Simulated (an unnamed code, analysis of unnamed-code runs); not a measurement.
**Spin states of V_Li in LiTaF6 (R-3)**

Aim: which arrangement of moments on the neighbours of V_Li in LiTaF6 (R-3) lies lowest at charge 0? Model: a cell of 64 host atoms with 1 Li taken out, one relaxed structure.

Main program and level: unnamed code; plane-wave PAW DFT, PBEsol; single point of a defect supercell from a chosen pattern of moments, total moment held.

## 1. The starting structure

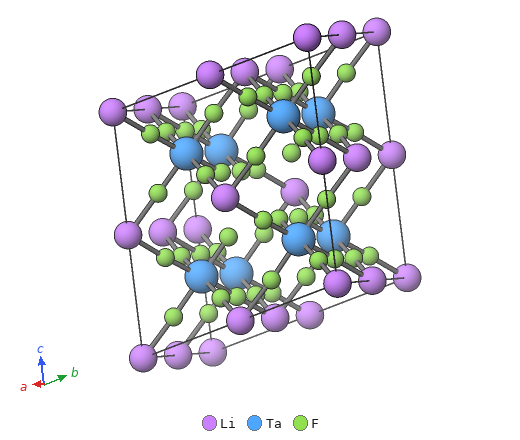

Start, viewed slightly off an axis; lithium purple, tantalum blue, fluorine green. Bonds to atoms that aren't drawn are left out. Some periodic images of atoms are drawn too.

The cell holds 63 atoms: 7 Li, 8 Ta and 48 F. Cell: a = 11.134 Å, b = 11.134 Å, c = 11.134 Å, α = 60.0°, β = 60.0°, γ = 60.0°. It derives from LiTaF6 (space group R-3). Nearest the centre at fractional (0.250, 0.750, 0.750): F26 at 2.06 Å, F31 at 2.06 Å, F27 at 2.06 Å, F29 at 2.07 Å, F30 at 2.07 Å, F28 at 2.07 Å, Ta49 at 3.93 Å, Ta18 at 3.93 Å.

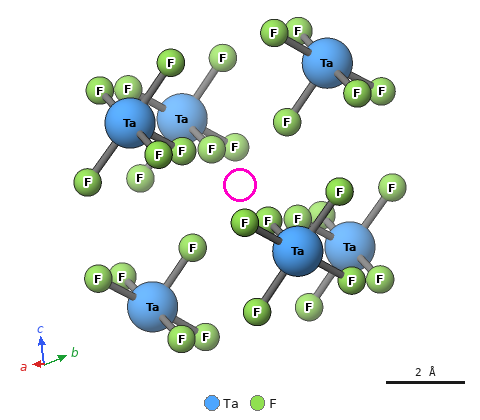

The atoms within 5 Å of the centre. A ring marks the centre wherever it is empty.

The cell's shortest repeat is 11.1 Å.

## 2. The first start

Dangling bonds can carry their moments parallel or opposed, and an SCF tends to stay where it starts, so several patterns are tried without symmetry.

Starting moments of +1, −1 or 0 μB sit on F26, F31, F27 and F29; their sum is held.

File signs.q0_M1.pbesol.0/input.yaml:

```yaml
crystal:
  lattice:
    - [5.56337654, 3.21201698, 9.09339948]
    - [-5.56337654, 3.21201698, 9.09339948]
    - [0.0, -6.42403385, 9.09339952]
  atoms:
    - { symbol: Li, position: [0.25007585959, 0.25034404342, 0.24970229677] }
    - { symbol: Ta, position: [0.00050139179, 0.00021359516, -0.0008259111] }
    - { symbol: F, position: [0.37736728822, 0.12278746726, 0.37983646288] }
    - { symbol: F, position: [0.12099605123, 0.38178011492, 0.37614944042] }
    - { symbol: F, position: [0.38328778435, 0.37414987438, 0.12361913805] }
    - { symbol: F, position: [0.12281681038, 0.37784793344, 0.11950561526] }
    - { symbol: F, position: [0.37915461188, 0.11886193827, 0.12328586366] }
    - { symbol: F, position: [0.11688772202, 0.12655841004, 0.37570099482] }
    - { symbol: Li, position: [0.25011269928, 0.25024558745, 0.74967871845] }
    - { symbol: Ta, position: [0.00055739177, 0.00015593943, 0.49967271536] }
    - { symbol: F, position: [0.37658107907, 0.12166705682, 0.88103716233] }
    - { symbol: F, position: [0.12075973889, 0.38114411536, 0.87641615638] }
    - { symbol: F, position: [0.38400926228, 0.37329687093, 0.61805043594] }
    - { symbol: F, position: [0.12357464571, 0.37896081798, 0.61840843196] }
    - { symbol: F, position: [0.37948771373, 0.11940311606, 0.62291204458] }
    - { symbol: F, position: [0.11645678373, 0.12696571101, 0.88122051182] }
    - { symbol: Li, position: [0.25014895717, 0.75029554318, 0.2496684932] }
    - { symbol: Ta, position: [-2.531296e-05, 0.50074166785, -0.00042437326] }
    - { symbol: F, position: [0.37821414537, 0.61994105184, 0.37893655114] }
    - { symbol: F, position: [0.11985840472, 0.88292984189, 0.37413775909] }
    - { symbol: F, position: [0.38131217043, 0.87695765113, 0.1207358235] }
    - { symbol: F, position: [0.12203912293, 0.88046291804, 0.12043069983] }
    - { symbol: F, position: [0.38041899848, 0.61775519991, 0.12509581701] }
    - { symbol: F, position: [0.11899571474, 0.62362847739, 0.37863837892] }
    - { symbol: Ta, position: [9.175557e-05, 0.50037068893, 0.49972425663] }
    - { symbol: F, position: [0.37742146094, 0.61830306357, 0.88466038853], spin: 1.0 }
    - { symbol: F, position: [0.12071889637, 0.8859937489, 0.87625459677], spin: 1.0 }
    - { symbol: F, position: [0.38701095717, 0.87602572626, 0.61756771964] }
    - { symbol: F, position: [0.12282885294, 0.88226883626, 0.61457630153], spin: 0.0 }
    - { symbol: F, position: [0.37961722139, 0.6142219456, 0.62315977446] }
    - { symbol: F, position: [0.11330125894, 0.62451416722, 0.88169239869], spin: -1.0 }
    - { symbol: Li, position: [0.75016071505, 0.25026674875, 0.24954873547] }
    - { symbol: Ta, position: [0.50011194078, 0.00032311457, -0.00033165609] }
    - { symbol: F, position: [0.87541699073, 0.12198199139, 0.37997019762] }
    - { symbol: F, position: [0.62342776239, 0.38106112138, 0.37435901742] }
    - { symbol: F, position: [0.88144107066, 0.37446249407, 0.12143451049] }
    - { symbol: F, position: [0.62482995681, 0.37862834502, 0.11926791226] }
    - { symbol: F, position: [0.8768877899, 0.11942643743, 0.1247884913] }
    - { symbol: F, position: [0.61880969327, 0.12614175497, 0.3777398915] }
    - { symbol: Li, position: [0.75013850401, 0.25031711172, 0.74965215991] }
    - { symbol: Ta, position: [0.50028119328, -0.00013951666, 0.49969873708] }
    - { symbol: F, position: [0.87478298035, 0.12349433524, 0.88212636093] }
    - { symbol: F, position: [0.62305135516, 0.37962380898, 0.87768386125] }
    - { symbol: F, position: [0.88121759264, 0.37707248849, 0.62082556139] }
    - { symbol: F, position: [0.62566917599, 0.37689499124, 0.61703226563] }
    - { symbol: F, position: [0.8772049854, 0.12101017879, 0.62160410994] }
    - { symbol: F, position: [0.61889454438, 0.12370742667, 0.87860382719] }
    - { symbol: Li, position: [0.75009888553, 0.75028478037, 0.24966907224] }
    - { symbol: Ta, position: [0.49966739853, 0.50050823041, -0.00041240544] }
    - { symbol: F, position: [0.87653384206, 0.62176242984, 0.38111623873] }
    - { symbol: F, position: [0.62459913737, 0.88443577997, 0.37242460052] }
    - { symbol: F, position: [0.88087110115, 0.87709233389, 0.1211367501] }
    - { symbol: F, position: [0.62368214506, 0.87894852805, 0.11826200621] }
    - { symbol: F, position: [0.87561323526, 0.61614682961, 0.12687562564] }
    - { symbol: F, position: [0.6193782299, 0.62338333401, 0.37815506132] }
    - { symbol: Li, position: [0.75009790976, 0.75038580377, 0.74967165305] }
    - { symbol: Ta, position: [0.49985261769, 0.50015561886, 0.50009111431] }
    - { symbol: F, position: [0.87359436278, 0.61949769423, 0.88321810127] }
    - { symbol: F, position: [0.62105198612, 0.88175004048, 0.87607279883] }
    - { symbol: F, position: [0.8801780394, 0.87776296023, 0.62005562866] }
    - { symbol: F, position: [0.62667895782, 0.88118083241, 0.61603097982] }
    - { symbol: F, position: [0.87922732828, 0.61900612198, 0.62324906838] }
    - { symbol: F, position: [0.62000748896, 0.62294315836, 0.87920212621] }
  host:
    repeats: [2, 2, 2]
    atoms:
      - { symbol: Li, position: [0.5, 0.5, 0.5] }
      - { symbol: Ta, position: [0.0, 0.0, 0.0] }
      # ... 6 more atoms of the perfect host
  symmetry: { detect: false }
basis:
  ecutwfc: 420
  xc_grid: 2
hamiltonian:
  xc: pbesol
kpoints:
  mp_grid: { grid: [1, 1, 1] }
magnetization:
  spin_polarized: true
  initial_magnetization: 1
  spin_locking: { lock_magnetization: hard }
scf:
  occupations: { method: fermi_dirac, width: 0.01 }
  max_iter: 80
  lower_state_search: "off"
output:
  forces: true
```

Started as:

```console
> dft run input.yaml --threads 4 --pin off --max-ram 7536MiB --backend cpu --events-out ev --progress --plain --runs-dir out
```

Numbers of over 12 decimals in the logs are rounded to 6 here.

Output:

```text
[... repeated set-up lines and file paths are left out, and long positions are rounded to six places ...]
Engine: dft, aarch64-unknown-linux-gnu
Pseudopotentials: kind: paw
Pseudopotential: Li, paw, valence charge 3, recommended cutoff 420 eV (normal), Li.paw
Pseudopotential: Ta, paw, valence charge 13, recommended cutoff 420 eV (normal), Ta.paw
Pseudopotential: F, paw, valence charge 7, recommended cutoff 420 eV (normal), F.paw
Functional definition: PBEsol
  exchange = pbesol_x
  correlation = pbesol_c
Crystal: 63 atoms, lattice volume = 974.976 Å³
Basis set: ecut = 420 eV, 19063 PW (Γ), exchange–correlation on 150×150×150 points (8 copies of the dense FFT grid, shifted against one another)
Bands: 294, of which v1, the nominal top of the filled ones, is band 231 counted from 1 (230 counted from 0)
Symmetry: 1 space group operations
k-points: 1
Non-local potential: Li, projectors of the file, l = 0: 3, l = 1: 2, l = 2: 1
Non-local potential: Ta, projectors of the file, l = 0: 3, l = 1: 2, l = 2: 2, l = 3: 1
Non-local potential: F, projectors of the file, l = 0: 2, l = 1: 2, l = 2: 1
PAW form: soft (Blöchl's): semilocal exchange-correlation on the pseudo side does not see the compensation charge
PAW frozen core: Ta, regenerated for the run's functional, and the local potential with it (the file was generated under x = pbe(κ = 0.804, μ = 0.219515), c = pbe(β = 0.066725))
PAW frozen core: F, regenerated for the run's functional, and the local potential with it (the file was generated under x = pbe(κ = 0.804, μ = 0.219515), c = pbe(β = 0.066725))
PAW one-centre angular grid: Li, 110 points (default); XC on 64 Gauss nodes
PAW one-centre angular grid: Ta, 590 points (default); XC on 64 Gauss nodes
PAW one-centre angular grid: F, 110 points (default); XC on 64 Gauss nodes
Initial density: superposition of atomic densities (chi_scale 0.1, normalization cell, long waves kept (reshape's long-wave potential 0.18 eV rms))
Starting moments: Σ|m| = 3 μB on 3 of 63 sites
Initial wavefunctions: pseudopotential atomic-orbital guess
Functional: x = pbesol(κ = 0.804, μ = 0.123457), c = pbesol(β = 0.046)
SCF iter   1: F=—  HF=-118376.410885 eV  |F-HF|=—  |Δ(HF+E_count)|=         —  Δρ=4.06e-2 (↑4.06e-2 ↓4.00e-2)  dr2=8.26e1  dr2_m=1.49e0  M=1.000 μB ∫|m|=1.898 μB  β_m=0.30  ethr=3.10e-3  ⟨swp⟩=6.0  Hψ=2176  notcnv=0  defer=10
preconditioner: auto → Resta (q_TF=auto, 2.408 Å⁻¹)  ε∞=3.6  [insulator: Δε(μ)=0.099 eV  Ē_g=14.459 eV  σ=0.010 eV  W_gap=0.99  n_scr=258 (ndim 8)  ℏωp=23.3 eV  f_vac=0.211  D(μ)=1.44/eV (n_scr^D=0)  ε∞_Penn≈3.6]
spin=Collinear: Resta preconditioning applied to the charge; magnetization (m = ρ↑ − ρ↓) channel mixes plain (no charge-response kernel on spin).
SCF iter   2: F=—  HF=-118363.068643 eV  |F-HF|=—  |Δ(HF+E_count)|=    1.33e1  Δρ=2.74e-2 (↑2.03e-2 ↓2.74e-2)  dr2=1.43e1  dr2_m=2.14e0  M=1.000 μB ∫|m|=1.492 μB  β_m=0.30  ethr=3.10e-3  ⟨swp⟩=3.0  Hψ=1129  notcnv=0  defer=103
SCF iter   3: F=—  HF=-118361.184525 eV  |F-HF|=—  |Δ(HF+E_count)|=    1.88e0  Δρ=1.64e-2 (↑1.62e-2 ↓1.64e-2)  dr2=9.63e0  dr2_m=5.72e-1  M=1.000 μB ∫|m|=1.398 μB  β_m=0.30  ethr=3.10e-3  ⟨swp⟩=4.0  Hψ=1018  notcnv=0  defer=104
SCF iter   4: F=—  HF=-118360.103267 eV  |F-HF|=—  |Δ(HF+E_count)|=    1.08e0  Δρ=1.85e-2 (↑8.46e-3 ↓1.85e-2)  dr2=3.04e0  dr2_m=1.11e0  M=1.000 μB ∫|m|=1.349 μB  β_m=0.30  ethr=2.09e-3  ⟨swp⟩=3.5  Hψ=1211  notcnv=0  defer=100
SCF iter   5: F=—  HF=-118360.276780 eV  |F-HF|=—  |Δ(HF+E_count)|=   1.74e-1  Δρ=1.35e-2 (↑7.98e-3 ↓1.35e-2)  dr2=2.15e0  dr2_m=6.07e-1  M=1.000 μB ∫|m|=1.276 μB  β_m=0.30  ethr=6.58e-4  ⟨swp⟩=5.5  Hψ=1342  notcnv=0  defer=96
SCF iter   6: F=—  HF=-118360.051029 eV  |F-HF|=—  |Δ(HF+E_count)|=   2.26e-1  Δρ=9.32e-3 (↑5.18e-3 ↓9.32e-3)  dr2=6.58e-1  dr2_m=3.38e-1  M=1.000 μB ∫|m|=1.211 μB  β_m=0.30  ethr=4.66e-4  ⟨swp⟩=6.0  Hψ=1120  notcnv=0  defer=95
[...]
SCF iter  20: F=—  HF=-118360.065242 eV  |F-HF|=—  |Δ(HF+E_count)|=   4.06e-4  Δρ=1.60e-4 (↑4.96e-5 ↓1.60e-4)  dr2=3.16e-4  dr2_m=5.98e-5  M=1.000 μB ∫|m|=1.145 μB  β_m=0.21  ethr=3.78e-7  ⟨swp⟩=2.0  Hψ=799  notcnv=0  defer=77
SCF iter  21: F=—  HF=-118360.065221 eV  |F-HF|=—  |Δ(HF+E_count)|=   2.11e-5  Δρ=8.10e-5 (↑2.74e-5 ↓8.10e-5)  dr2=5.39e-5  dr2_m=1.88e-5  M=1.000 μB ∫|m|=1.145 μB  β_m=0.21  ethr=6.84e-8  ⟨swp⟩=2.0  Hψ=613  notcnv=0  defer=77
SCF iter  22: F=—  HF=-118360.067213 eV  |F-HF|=—  |Δ(HF+E_count)|=   1.99e-3  Δρ=8.29e-5 (↑2.22e-5 ↓8.29e-5)  dr2=6.11e-5  dr2_m=1.70e-5  M=1.000 μB ∫|m|=1.145 μB  β_m=0.18  ethr=1.17e-8  ⟨swp⟩=1.0  Hψ=588  notcnv=0  defer=77
SCF iter  23: F=—  HF=-118360.067213 eV  |F-HF|=—  |Δ(HF+E_count)|=   5.39e-7  Δρ=4.76e-5 (↑1.59e-5 ↓4.76e-5)  dr2=1.69e-5  dr2_m=5.54e-6  M=1.000 μB ∫|m|=1.145 μB  β_m=0.19  ethr=1.17e-8  ⟨swp⟩=1.0  Hψ=511  notcnv=0  defer=77
SCF iter  24: F=—  HF=-118360.067213 eV  |F-HF|=—  |Δ(HF+E_count)|=   3.06e-7  Δρ=3.43e-5 (↑9.96e-6 ↓3.43e-5)  dr2=8.84e-6  dr2_m=2.93e-6  M=1.000 μB ∫|m|=1.145 μB  β_m=0.17  ethr=3.66e-9  ⟨swp⟩=1.0  Hψ=511  notcnv=0  defer=77
SCF iter  25: F=—  HF=-118360.067212 eV  |F-HF|=—  |Δ(HF+E_count)|=   2.99e-7  Δρ=1.79e-5 (↑5.22e-6 ↓1.79e-5)  dr2=2.43e-6  dr2_m=7.82e-7  M=1.000 μB ∫|m|=1.145 μB  β_m=0.15  ethr=1.92e-9  ⟨swp⟩=1.0  Hψ=511  notcnv=0  defer=77
SCF iter  26: F=—  HF=-118360.067212 eV  |F-HF|=—  |Δ(HF+E_count)|=   7.09e-8  Δρ=5.23e-6 (↑2.97e-6 ↓5.23e-6)  dr2=3.41e-7  dr2_m=7.19e-8  M=1.000 μB ∫|m|=1.145 μB  β_m=0.17  ethr=5.28e-10  ⟨swp⟩=1.0  Hψ=511  notcnv=0  defer=77
SCF iter  27: F=—  HF=-118360.067212 eV  |F-HF|=—  |Δ(HF+E_count)|=   1.53e-8  Δρ=6.61e-6 (↑2.49e-6 ↓6.61e-6)  dr2=3.61e-7  dr2_m=1.29e-7  M=1.000 μB ∫|m|=1.145 μB  β_m=0.17  ethr=7.39e-11  ⟨swp⟩=1.5  Hψ=512  notcnv=0  defer=77
SCF iter  28: F=-118360.067212 eV  HF=-118360.067212 eV  |F-HF|=1.53e-8  |Δ(HF+E_count)|=   6.52e-9  Δρ=2.02e-6 (↑1.98e-6 ↓2.02e-6)  dr2=3.75e-8  dr2_m=2.45e-8  M=1.000 μB ∫|m|=1.145 μB  ethr=2.17e-11  ⟨swp⟩=2.0  Hψ=1385  notcnv=0
SCF 1 converged in 28 iterations: F = -118360.067212 eV  dr2 = 3.75e-8
[...]
SCF converged after 28 iterations
Stability checked in part: among states of this total moment the steps that led to this state did not find it unstable. No probe was made; neither looks for a lower state of another moment (fixed_total_moment; see scf.lower_state_search)
Magnetization: 1.0000 μB (231.0000 up, 230.0000 down)
Absolute magnetization: 1.1459 μB (∫|ρ↑−ρ↓|, with the PAW one-centre terms)
Spin contamination: 0.0004 ħ² per cell (⟨S²⟩ above its minimum at these occupations)
Per-site moments (μB) at R_I (Å): [(-0.000115935, 0.834626), (-0.00308797, 0.770156), (0.019568, 0.788223), [... 60 left out ...]
Free energy (F): -118360.067212 eV
Harris-Foulkes:  -118360.067212 eV  (|F-HF|=1.53e-8)
Internal energy: -118360.048117 eV  (E = F + TS)
E sigma→0 (E₀):  -118360.057665 eV
Entropy (-TS):   -0.019095 eV (-0.303 meV/atom)
Fermi energy:    -1.012966 (↑ 2.066793, ↓ -1.012966) eV
--- Per-component energies (eV) ---
  E_band       = -6034.848420
  E_kinetic    = 12901.529558
  E_local      = -47682.208692  (includes V_loc(G=0)·N_el)
  E_nonlocal   = 3444.197738
  E_hartree    = 18002.742472
  E_xc         = -5548.602055
  E_vxc        = -6544.789887  (∫ρ·V_xc dr)
  E_paw        = -75611.259252  (= ΣΔE_a)
  E_vpaw       = -4159.140899  (= ΣTr[D̂ρ^β])
  E_aug_tail   = 0.099142  (compensation charges beyond the density's cutoff)
  E_ewald      = -23870.293446
  E_core_change = 3.746418  (= ΣΔE_core)
  E_smearing   = -0.019095  (= −TS)
  E_closure    = 0.000000  (closes the sum)
  Σ components = -118360.067212   (vs F -118360.067212, Δ=0.00e0)
--- Forces (eV/Å), atoms counted from 1 ---
  atom   1  Li    -0.00001510     0.00027918    -0.00003322
  atom   2  Ta     0.00500069     0.00310750    -0.00452130
  [... 15 atoms left out ...]
  atom  18  Ta     0.00013186     0.00585711     0.00385833
  [... 7 atoms left out ...]
  atom  26  F      0.00250950    -0.00172252     0.00309358
  atom  27  F     -0.00279876    -0.00086966     0.00255992
  atom  28  F      0.00021845     0.00212310     0.00231330
  atom  29  F     -0.00253400     0.00159807    -0.00252389
  atom  30  F      0.00204868     0.00155953    -0.00229989
  atom  31  F     -0.00045069    -0.00168412    -0.00191765
  [... 17 atoms left out ...]
  atom  49  Ta    -0.00471679     0.00382368    -0.00465471
  [... 7 atoms left out ...]
  atom  57  Ta    -0.00556047    -0.00261445     0.00485304
  [... 6 atoms left out ...]
  max |Σ_I F_I| component: 2.40e-5 eV/Å
```

Wall time 38 s (4 threads of Arm Neoverse V1, shared host); peak memory 1.9 GiB.

## 3. All starts

The runs differ in the starting moments and the total held.

| functional | start | total (μB) | E = F + TS over the lowest (eV) | F26 | F31 | F27 | F29 | ∫\|m\| (μB) |
| --- | --- | --- | --- | --- | --- | --- | --- | --- |
| PBEsol | 1 -1 1 0 | 1 | 0.000 | 0.05 | 0.05 | 0.05 | 0.05 | 1.15 |
| PBEsol | -1 1 0 1 | 1 | 0.000 | 0.05 | 0.05 | 0.05 | 0.05 | 1.15 |
| PBEsol | 1 0 0 0 | 1 | 0.000 | 0.05 | 0.05 | 0.05 | 0.05 | 1.15 |
| PBEsol | 1 0 1 1 | 3 | 6.357 | 0.07 | 0.07 | 0.07 | 0.07 | 3.07 |
| PBEsol | 1 1 0 1 | 3 | 6.357 | 0.07 | 0.07 | 0.07 | 0.07 | 3.07 |
| PBEsol | 0 0 1 0 | 1 | 0.000 | 0.05 | 0.05 | 0.05 | 0.05 | 1.15 |

## 4. Results

| Item | Value |
| --- | --- |
| lowest total moment (PBEsol) | 1 μB |
| next total moment (PBEsol) | 3 μB, 6.357 eV higher |

Under PBEsol the 6 starts end in 2 distinct energies; a total of 1 μB lies lowest, 6.357 eV under 3 μB. In the lowest state the spheres of these neighbours hold 0.20 of the 1 μB, so most of the spin lies outside them or farther off. All runs stand on the structure relaxed at a total moment of 1 μB, which favours that state; relaxing each could change the order of states within some tenths of an eV. The smearing term reaches 55 meV, since levels at the Fermi energy are partly filled, so differences of that size aren't settled. Keep in mind: sampling at the zone centre alone can move energies of charged and open-shell states by tenths of an eV or more in cells of this size; PBEsol makes the gap too small and tends to spread out bound carriers; spin–orbit coupling, which can matter with heavy atoms, is left out.

[Logs are printed without paths, hosts, clocks, repeated set-up lines and the standing remarks that a program may print on its own settings, such as how far it seeks lower states.]

[Hosts, paths, dates, database ids (printed as entryN), source tags and the programs' standing remarks are cut or masked in the printed files.]

[For some hosts the program warned that the k-mesh of the response run may be too coarse for force constants and the static dielectric constant; such warnings are not shown here.]
